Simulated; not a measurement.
# In_Si in SiO₂: formation energy and charge states

In on a Si site (In_Si) in SiO₂ (P3₂21), in a supercell of 72 atoms. The total energies were computed with PBE0, at geometries from HSE06. Formation energies are given with chemical potentials of the pure elements. For Si that is the Si-rich limit. Other conditions shift all charge states alike, by an amount that depends on the compounds of In too. The solid line is the lowest formation energy, dotted lines continue each charge state, and the slope is the charge.

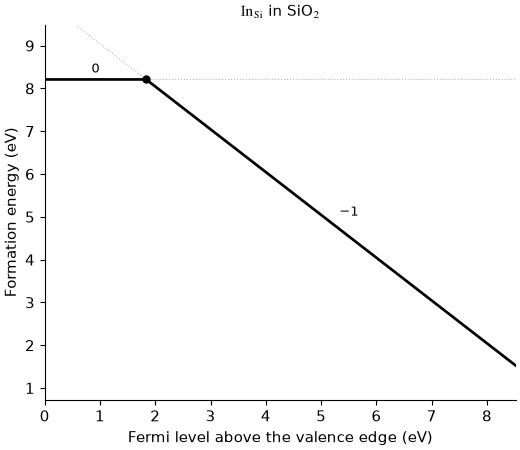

From the valence edge to the conduction edge the lowest charge state goes 0 → −1. The transition level is ε(0/−1) = 1.83 eV above the valence edge.

| charge state | formation energy at the valence edge (eV) | at the conduction edge (eV) |
| --- | --- | --- |
| 0 | 8.21 | 8.21 |
| −1 | 10.04 | 1.52 |

Charge states from 0 to −1 were run. The corrections for finite cell size reach 0.21 eV. The gap is 8.52 eV in PBE0. In is taken from the pure element. If one of its compounds is more stable under these conditions, the defect costs more, by the same amount in every charge state.

Measured cost of this study's runs, whether or not they are used above, all on 8 threads of Arm Neoverse V2, shared host:

| run | level | formula | atoms | charge | k-mesh | cutoff | wall time |
| --- | --- | --- | --- | --- | --- | --- | --- |
| SCF, from a saved state | PBE0 | InSi23O48 | 72 | -1 | 1×1×1 | 420 eV | 50 s |
| SCF, from a saved state | PBE0, spin-polarised | InSi23O48 | 72 | 0 | 1×1×1 | 420 eV | 2 min |
| SCF and bands | PBE0 | SiO2 | 18 | 0 | 2×2×1 | 420 eV | 8 min |
| place-levels (post-processing) | PBE0 | InSi23O48 | 72 | 0 | – | – | 0.13 s |

Each time is that of one step. Some steps read the files of earlier runs, which need not all be listed here.
